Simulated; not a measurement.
Single-point calculation, with input and output: CH₄MoO₄ (charge −1)

The run: single-point calculation of CH₄MoO₄, charge −1, multiplicity 6. Method and program: UKS wB97X/def2-mTZVP.

Some settings of this run were made unusual or wrong on purpose. The geometry comes from this level: PBE0-D4/def2-TZVP. Figures and captions count atoms from 1; the log counts them from 0 in places.

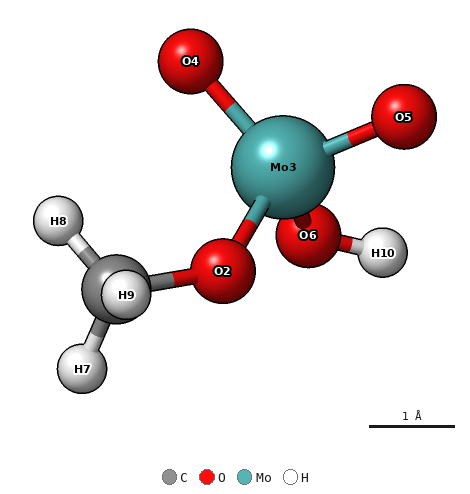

Figure 1. The input geometry (ball-and-stick view, seen at a tilt; atoms are numbered from 1 in the order of the input). Sticks mark near contacts. Bond lengths as drawn: C–H 1.09 Å, C–O 1.41 Å, H–O 0.96 Å and Mo–O 1.68 to 1.87 Å.

### What the run reported

| quantity | value |
| --- | --- |
| outcome | converged |
| total energy | −11139.7207 eV |
| ⟨S²⟩ | 8.787 |
| SCF solution under orbital rotations | stable |
| largest force (length of the vector) | 9.677 eV/Å |
| hardware | 4 threads of Arm Neoverse V2, 23 GiB of memory available, shared host |
| wall time | 38 s (CPU time 2.5 min) |
| peak memory | 1.1 GiB |

### What went wrong

A setting was made wrong on purpose: spin. The program still converged, but the numbers can't be taken as results for the intended system.

### The input
```yaml
crystal:
  periodic: [false, false, false]
  atoms:
    - {symbol: C, position_ang: [-0.337722, -1.515311, 1.020665]}
    - {symbol: O, position_ang: [-0.086361, -0.146836, 0.799591]}
    - {symbol: Mo, position_ang: [-0.109447, 0.972708, -0.669521]}
    - {symbol: O, position_ang: [-0.841892, 0.165529, -1.945857]}
    - {symbol: O, position_ang: [-0.991911, 2.353177, -0.302181]}
    - {symbol: O, position_ang: [1.642529, 1.430633, -1.154831]}
    - {symbol: H, position_ang: [0.591506, -2.005324, 1.321935]}
    - {symbol: H, position_ang: [-0.723293, -1.997177, 0.117692]}
    - {symbol: H, position_ang: [-1.070462, -1.614676, 1.824798]}
    - {symbol: H, position_ang: [2.010154, 2.306077, -1.009292]}
basis:
  gaussian: {orbitals: def2-mTZVP}
total_charge: -1
magnetization: {spin_polarized: true, initial_magnetization: 5}
hamiltonian: {xc: {name: wB97X}}
output: {forces: true}
```

Launch command:
```bash
dft run in.yaml --threads 4 --pin off --events-out ev --progress --plain --max-ram 11315MiB
```

### What the program printed
```
Functional definition: wB97X
  name "wB97X"
  cite "Chai & Head-Gordon, J. Chem. Phys. 128, 084106 (2008) doi:10.1063/1.2834918"
  cite "Becke, J. Chem. Phys. 107, 8554 (1997) doi:10.1063/1.475007"
  parameter omega = 0.3/bohr
  parameter cx = 0.157706
  parameter cx1 = 0.726479
  parameter cx2 = 1.04760
  parameter cx3 = -5.70635
  parameter cx4 = 13.2794
  parameter css1 = -4.33879
  parameter css2 = 18.2308
  parameter css3 = -31.7430
  parameter css4 = 17.2901
  parameter cos1 = 2.37031
  parameter cos2 = -11.3995
  parameter cos3 = 6.58405
  parameter cos4 = -3.78132
  # The coefficients of nought are those of the uniform gas.
  exchange = spin_sum(e_x_unif_sr(omega)*poly(b97_u_x, 1 - cx, cx1, cx2, cx3, cx4)) + cx*exact_x_sr(omega)
      + exact_x_lr(omega)
  correlation = spin_sum(e_c_pw_same_spin*poly(b97_u_same, 1, css1, css2, css3, css4))
      + integral(e_c_pw_opposite_spin*poly(b97_u_opposite, 1, cos1, cos2, cos3, cos4))
1308 factors; their error is unknown
441 factors; integrals over basis functions are off by at most 1.2e-5 eV
mean field evaluation 1: about -11120.0614 eV, gradient 6.2e1 eV
mean field evaluation 2: about -11019.5747 eV, gradient 1.7e2 eV
mean field evaluation 4: about -11135.5134 eV, gradient 2.6e1 eV
mean field evaluation 8: about -11138.8336 eV, gradient 2.1e0 eV
mean field evaluation 16: about -11139.6606 eV, gradient 1.7e0 eV
mean field evaluation 32: about -11139.6436 eV, gradient 6.0e-1 eV
mean field -11139.72068921 eV, -409.3771845545 hartree, gradient 4.1e-6 eV, S^2 8.787111; 6 other end points of the search recorded, 0 dependent functions left out
the calculation of the forces begins
reference -11139.72067703 eV, -409.3771841069 hartree; 31, 26 occupied and 129, 134 virtual orbitals, 1308 factors
Total energy: -11139.72067703 eV, -409.3771841069 hartree
Atom 0 at    -0.337722    -1.515311     1.020665 Å, force     0.249255     0.962956    -0.207717 eV/Å
Atom 1 at    -0.086361    -0.146836     0.799591 Å, force     0.152334    -2.872998     3.473536 eV/Å
Atom 2 at    -0.109447     0.972708    -0.669521 Å, force     2.653294    -2.666574     2.720026 eV/Å
Atom 3 at    -0.841892     0.165529    -1.945857 Å, force    -3.400916    -3.597648    -6.289247 eV/Å
Atom 4 at    -0.991911     2.353177    -0.302181 Å, force    -5.456322     7.753932     1.935058 eV/Å
Atom 5 at     1.642529     1.430633    -1.154831 Å, force     4.601534    -2.111199    -2.221914 eV/Å
Atom 6 at     0.591506    -2.005324     1.321935 Å, force     0.047514    -0.250419     0.045438 eV/Å
Atom 7 at    -0.723293    -1.997177     0.117692 Å, force    -0.052252    -0.157237    -0.039993 eV/Å
Atom 8 at    -1.070462    -1.614676     1.824798 Å, force    -0.090058    -0.176935     0.095047 eV/Å
Atom 9 at     2.010154     2.306077    -1.009292 Å, force     1.295618     3.116123     0.489765 eV/Å
Dipole moment:    -0.602343    -1.065413     0.294931 e Å
```
